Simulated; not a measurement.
# MnPt3: convergence and cost, part 2 of 2

Aim, for MnPt3: sweep the SCF method.

DFT PBE, scalar-relativistic, plane waves, PAW. The steps go on from the part before.

### 5 SCF method: davidson

Input file input.yaml:

```yaml
crystal:
  lattice:
    - [3.897, 0.0, 0.0]
    - [0.0, 3.897, 0.0]
    - [0.0, 0.0, 3.897]
  atoms:
    - { symbol: Mn, position: [0.0, 0.0, 0.0], spin: 4.13 }
    - { symbol: Pt, position: [0.0, 0.5, 0.5], spin: 0.17 }
    - { symbol: Pt, position: [0.5, 0.0, 0.5], spin: 0.17 }
    - { symbol: Pt, position: [0.5, 0.5, 0.0], spin: 0.17 }
basis:
  ecutwfc: 420
kpoints:
  mp_grid: { grid: [12, 12, 12] }
hamiltonian:
  xc: pbe
scf:
  occupations: { method: gaussian, width: 0.1 }
  eigensolver: { kind: davidson }
output:
  forces: true
  stress: true
  eigenvalues: true
  populations: true
magnetization:
  spin_polarized: true
```

Started as:

```sh
dft run input.yaml --threads 1 --pin off --max-ram 2560MiB --backend cpu --events-out ev --progress --plain --runs-dir out
```

What it wrote:

```text
Warning: RAYON_NUM_THREADS=1 ignored (pool sized by the plan → 1); use --threads N
Engine: dft, aarch64-unknown-linux-gnu
Pseudopotentials: kind: paw
Pseudopotential: Mn, paw, valence charge 15, recommended cutoff 420 eV (normal), Mn.paw
Pseudopotential: Pt, paw, valence charge 18, recommended cutoff 420 eV (normal), Pt.paw
Functional definition: PBE
  parameter kappa = 0.804
  parameter beta = 0.06672455060314922
  exchange = pbe_x(kappa = kappa, mu = beta*pi^2/3)
  correlation = pbe_c(beta = beta)
Crystal: 4 atoms, lattice volume = 59.182 Å³
Basis set: ecut = 420 eV, 1189 PW (Γ), exchange–correlation on 54×54×54 points (8 copies of the dense FFT grid, shifted against one another)
Bands: 45, of which v1, the nominal top of the filled ones, is band 35 counted from 1 (34 counted from 0)
Symmetry: 48 space group operations
Space group: Pm-3m (ITA 221), of the structure as read, at distance tolerance 3.9e-5 Å
Magnetic group: BNS 221.92 (UNI 1594), of the structure as read, at distance tolerance 3.9e-5 Å
k-points: 84 of 1728
Non-local potential: Mn, projectors of the file, l = 0: 3, l = 1: 2, l = 2: 3, l = 3: 1
Non-local potential: Pt, projectors of the file, l = 0: 3, l = 1: 2, l = 2: 2, l = 3: 1
PAW form: soft (Blöchl's): semilocal exchange-correlation on the pseudo side does not see the compensation charge
PAW one-centre angular grid: Mn, 590 points (default); XC on 64 Gauss nodes
PAW one-centre angular grid: Pt, 590 points (default); XC on 64 Gauss nodes
Initial density: superposition of atomic densities (chi_scale 0.1, normalization cell, long waves kept (reshape's long-wave potential 0.00 eV rms))
Starting moments: Σ|m| = 4.64 μB on 4 of 4 sites
Initial wavefunctions: pseudopotential atomic-orbital guess
Functional: x = pbe(κ = 0.804, μ = 0.2195149727645171), c = pbe(β = 0.06672455060314922)
iter 1 solved again at ethr=2.70e-2 eV; its pass at ethr=1.00e-1 eV (dr2=1.86e1 eV) is discarded
SCF iter   1: F=—  HF=-41470.466050 eV  |F-HF|=—  |Δ(HF+E_count)|=         —  Δρ=7.88e-2 (↑7.12e-2 ↓7.88e-2)  dr2=1.87e1  dr2_m=4.24e-2  M=4.301 μB ∫|m|=4.394 μB  β_m=0.30  ethr=2.70e-2  ⟨swp⟩=2.1  Hψ=36163  notcnv=0
Mixer restart at iter 1: flushing history
preconditioner: auto → Kerker (q_TF=auto, 2.799 Å⁻¹)  [metal: Δε(μ)=0.014 eV  Ē_g=9.233 eV  σ=0.100 eV  W_gap=0.08  n_scr=26 (ndim 8)  ℏωp=29.4 eV  f_vac=0.000  D(μ)=2.79/eV (n_scr^D=26)]
spin=Collinear: Kerker preconditioning applied to the charge; magnetization (m = ρ↑ − ρ↓) channel mixes plain (no charge-response kernel on spin).
SCF iter   2: F=—  HF=-41470.120351 eV  |F-HF|=—  |Δ(HF+E_count)|=   3.46e-1  Δρ=5.01e-2 (↑4.07e-2 ↓5.01e-2)  dr2=7.85e0  dr2_m=1.76e-2  M=4.272 μB ∫|m|=4.400 μB  β_m=0.51  ethr=2.70e-2  ⟨swp⟩=2.0  Hψ=15125  notcnv=0  defer=1
iter 3 solved again at ethr=9.57e-4 eV; its pass at ethr=1.14e-2 eV (dr2=6.60e-1 eV) is discarded
SCF iter   3: F=—  HF=-41469.290627 eV  |F-HF|=—  |Δ(HF+E_count)|=   8.30e-1  Δρ=1.28e-2 (↑1.13e-2 ↓1.28e-2)  dr2=6.96e-1  dr2_m=2.16e-3  M=4.258 μB ∫|m|=4.455 μB  β_m=0.59  ethr=9.57e-4  ⟨swp⟩=2.5  Hψ=33120  notcnv=1  defer=3
SCF iter   4: F=—  HF=-41469.129997 eV  |F-HF|=—  |Δ(HF+E_count)|=   1.61e-1  Δρ=9.81e-3 (↑9.22e-3 ↓9.81e-3)  dr2=1.34e-1  dr2_m=9.78e-4  M=4.240 μB ∫|m|=4.464 μB  β_m=0.79  ethr=9.57e-4  ⟨swp⟩=4.0  Hψ=17646  notcnv=0  defer=36
SCF iter   5: F=—  HF=-41469.247095 eV  |F-HF|=—  |Δ(HF+E_count)|=   1.17e-1  Δρ=4.70e-3 (↑1.29e-3 ↓4.70e-3)  dr2=1.51e-2  dr2_m=2.50e-3  M=4.226 μB ∫|m|=4.458 μB  β_m=0.90  ethr=1.94e-4  ⟨swp⟩=3.1  Hψ=18623  notcnv=0  defer=12
SCF iter   6: F=—  HF=-41469.257950 eV  |F-HF|=—  |Δ(HF+E_count)|=   1.09e-2  Δρ=1.08e-3 (↑1.08e-3 ↓7.05e-4)  dr2=8.99e-4  dr2_m=1.67e-4  M=4.220 μB ∫|m|=4.458 μB  β_m=0.95  ethr=2.19e-5  ⟨swp⟩=3.6  Hψ=17801  notcnv=0  defer=5
SCF iter   7: F=—  HF=-41469.257618 eV  |F-HF|=—  |Δ(HF+E_count)|=   3.32e-4  Δρ=3.91e-4 (↑2.62e-4 ↓3.91e-4)  dr2=3.80e-4  dr2_m=3.27e-6  M=4.218 μB ∫|m|=4.456 μB  β_m=0.97  ethr=1.30e-6  ⟨swp⟩=3.3  Hψ=17672  notcnv=0  defer=4
SCF iter   8: F=—  HF=-41469.257546 eV  |F-HF|=—  |Δ(HF+E_count)|=   7.19e-5  Δρ=6.23e-5 (↑5.31e-5 ↓6.23e-5)  dr2=6.33e-6  dr2_m=7.11e-7  M=4.217 μB ∫|m|=4.456 μB  β_m=0.99  ethr=5.51e-7  ⟨swp⟩=3.0  Hψ=14284  notcnv=0  defer=5
SCF iter   9: F=—  HF=-41469.257549 eV  |F-HF|=—  |Δ(HF+E_count)|=   2.78e-6  Δρ=4.29e-5 (↑4.29e-5 ↓1.10e-5)  dr2=1.44e-6  dr2_m=2.37e-7  M=4.217 μB ∫|m|=4.456 μB  β_m=0.90  ethr=9.17e-9  ⟨swp⟩=3.4  Hψ=16366  notcnv=0  defer=4
SCF iter  10: F=—  HF=-41469.257548 eV  |F-HF|=—  |Δ(HF+E_count)|=   2.53e-7  Δρ=9.19e-6 (↑9.19e-6 ↓3.54e-6)  dr2=6.10e-8  dr2_m=1.18e-8  M=4.217 μB ∫|m|=4.456 μB  β_m=0.95  ethr=2.09e-9  ⟨swp⟩=2.6  Hψ=13606  notcnv=0  defer=1
SCF iter  11: F=-41469.257548 eV  HF=-41469.257548 eV  |F-HF|=7.92e-9  |Δ(HF+E_count)|=   1.01e-8  Δρ=2.08e-6 (↑1.97e-6 ↓2.08e-6)  dr2=1.03e-8  dr2_m=1.05e-10  M=4.217 μB ∫|m|=4.456 μB  ethr=8.84e-11  ⟨swp⟩=3.6  Hψ=16822  notcnv=0
SCF 1 converged in 11 iterations: F = -41469.257548 eV  dr2 = 1.03e-8
  Residual-converged pass: ⟨swp⟩=2.3  Hψ=12908  notcnv=0  max |occ|·‖R‖ = 6.5e-6 eV (tolerance 6.7e-6 eV)  dr2=1.03e-8  dr2_m=1.02e-10  dr2_onsite=1.37e-9  max |Δocc| = 1.3e-9
the search or the solves at the SCF's close seem to have found levels that the self-consistency loop had missed (the run counts 2). By its estimate they hold under 1e-12 electrons; where the run keeps them, the occupations were computed again with them
SCF converged after 11 iterations
Magnetization: 4.2173 μB (36.6087 up, 32.3913 down)
Absolute magnetization: 4.4581 μB (∫|ρ↑−ρ↓|, with the PAW one-centre terms)
Spin contamination: 0.2172 ħ² per cell (⟨S²⟩ above its minimum at these occupations)
Per-site moments (μB) at R_I (Å): [(3.7562275981811575, 1.1366829895921402), (0.15196174969637516, 1.1366829895921402), (0.15196174969637452, 1.1366829895921402), (0.15196174969637505, 1.1366829895921402)]
Free energy (F): -41469.257548 eV
Harris-Foulkes:  -41469.257548 eV  (|F-HF|=7.92e-9)
Internal energy: -41469.242190 eV  (E = F + TS)
E sigma→0 (E₀):  -41469.249869 eV
Entropy (-TS):   -0.015359 eV (-3.840 meV/atom)
Fermi energy:    21.515529 eV
--- Per-component energies (eV) ---
  E_band       = -625.367756
  E_kinetic    = 2216.276690
  E_local      = -6247.934159  (includes V_loc(G=0)·N_el)
  E_nonlocal   = 845.110525
  E_hartree    = 2392.725952
  E_xc         = -899.738292
  E_vxc        = -1054.967955  (∫ρ·V_xc dr)
  E_paw        = -29665.351641  (= ΣΔE_a)
  E_vpaw       = -1169.306057  (= ΣTr[D̂ρ^β])
  E_aug_tail   = 0.000549  (compensation charges beyond the density's cutoff)
  E_ewald      = -10110.331814
  E_smearing   = -0.015359  (= −TS)
  E_closure    = 0.000000  (closes the sum)
  Σ components = -41469.257548   (vs F -41469.257548, Δ=0.00e0)
--- Forces (eV/Å), atoms counted from 1 ---
  atom   1  Mn    -0.00000000     0.00000000     0.00000000
  atom   2  Pt     0.00000000     0.00000000    -0.00000000
  atom   3  Pt     0.00000000    -0.00000000    -0.00000000
  atom   4  Pt    -0.00000000    -0.00000000     0.00000000
  max |Σ_I F_I| component: 5.36e-29 eV/Å
--- Stress (GPa, compression-positive) ---
        5.262596       0.000000       0.000000
        0.000000       5.262596       0.000000
       -0.000000       0.000000       5.262596
  P = ⅓ Tr σ = 5.2626 GPa (52.626 kbar)
--- Band table (eV; the first three rows and the last of 168) ---
  k-point 0 ↑: bands = ["-76.9924", "-76.9560", "-76.9560", "-59.4850", "-31.3972", "-31.3972", "-31.3972", "-31.1567", "-31.1567", "-31.1567", "-31.0557", "-31.0557", "-31.0557", "-28.2225", "-28.2225", "-28.2225", "11.7391", "14.5173", "15.1332", "15.1332", "15.3372", "15.3372", "15.3372", "18.1633", "18.1633", "18.1633", "19.9055", "19.9055", "21.1204", "21.1204", "21.3266", "21.3266", "21.3266", "21.6143", "22.0844", "22.0844", "22.0844", "23.2885", "23.2885", "23.2885", "29.9351", "29.9351", "31.6789", "32.5551", "32.5551"]
  k-point 1 ↑: bands = ["-76.9919", "-76.9565", "-76.9560", "-59.4850", "-31.3940", "-31.3940", "-31.3917", "-31.1576", "-31.1576", "-31.1569", "-31.0617", "-31.0581", "-31.0581", "-28.2230", "-28.2227", "-28.2227", "11.8299", "14.5762", "15.1611", "15.2053", "15.3704", "15.3906", "15.3906", "18.1109", "18.2001", "18.2001", "19.8524", "19.9246", "21.0342", "21.0497", "21.0497", "21.0868", "21.3256", "21.5342", "21.7301", "21.7301", "22.0847", "22.8442", "23.8734", "23.8734", "29.8811", "30.1212", "31.7960", "32.6108", "32.6108"]
  k-point 2 ↑: bands = ["-76.9903", "-76.9581", "-76.9559", "-59.4850", "-31.3846", "-31.3846", "-31.3754", "-31.1605", "-31.1605", "-31.1576", "-31.0790", "-31.0644", "-31.0644", "-28.2244", "-28.2232", "-28.2232", "12.0976", "14.7440", "15.2364", "15.4150", "15.4679", "15.5501", "15.5501", "17.9617", "18.3082", "18.3082", "19.6973", "19.9805", "20.3292", "20.3292", "20.7911", "20.9654", "21.3226", "21.3226", "21.3230", "21.3245", "21.8184", "22.0853", "24.8857", "24.8857", "29.7317", "30.0358", "32.5259", "32.5259", "32.7764"]
  k-point 83 ↓: bands = ["-76.8632", "-76.8632", "-76.8632", "-55.3851", "-31.4136", "-31.2027", "-31.2027", "-31.2027", "-30.9792", "-30.9792", "-30.9085", "-30.9085", "-30.9085", "-24.2072", "-24.2072", "-24.2072", "14.8561", "14.8561", "14.8561", "15.0222", "17.7392", "17.7392", "17.7392", "18.7383", "18.7383", "18.7383", "19.5033", "19.5033", "21.1234", "21.1807", "21.1807", "21.1807", "21.7735", "21.7735", "21.7735", "23.4780", "23.4780", "23.4780", "23.8850", "23.8850", "27.4915", "27.4915", "27.4915", "29.8991", "36.3044"]
--- Löwdin populations: 4 sites ---
  site symbol       q [e]    m [muB]
     0     Mn     14.4647     3.8553
     1     Pt     17.9588     0.1430
     2     Pt     17.9588     0.1430
     3     Pt     17.9588     0.1430
  spilling = 0.009548 (of n_electrons = 69.000000)
```

Run time: 48 s. Hardware: 1 thread of Arm Neoverse V1, shared host; peak memory 0.52 GiB.

Result: -10367.3125 eV/atom at zero smearing, pressure 5.26 GPa and no gap on the mesh. Site moments in spheres: Mn +3.76, Pt +0.15 (×3) μB; cell moment 4.22 μB.

### 6 What the SCF method changes

Broyden and MSR1 are mixers and start from plain atomic densities here; direct minimisation and the Davidson eigensolver start from the program's default start, so the two pairs are not like for like.

| SCF method | converged | SCF cycles | energy above the lowest (meV/atom) | CPU time |
| --- | --- | --- | --- | --- |
| broyden | yes | 19 | 0.00 | 54 s |
| msr1 | yes | 12 | 0.00 | 37 s |
| davidson | yes | 11 | 0.00 | 48 s |

The times were taken beside other jobs on the same host; read them as orders of magnitude.

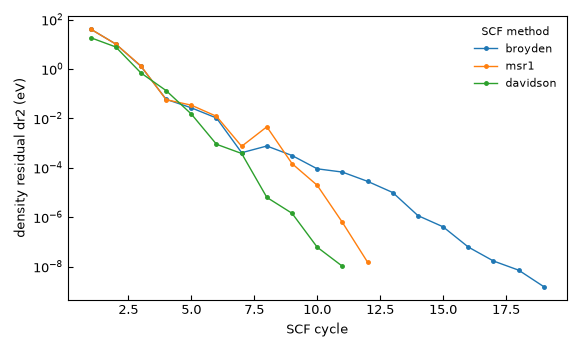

Density residual by cycle (the first 60 at most).

These runs hit the time limit and are left out: direct-min.

### 7 Results

This closing draws on all 2 parts.

| quantity | value |
| --- | --- |
| fewest cycles, SCF method | 11 with davidson |

Cycles by SCF method: 11 for davidson, up to 19 for broyden. Cycles differ in cost: the least time, 37 s, goes to msr1, and the two pairs had different starts. The converged energies agree, as they must where the state is the same. Spin-orbit coupling is left out for Pt.
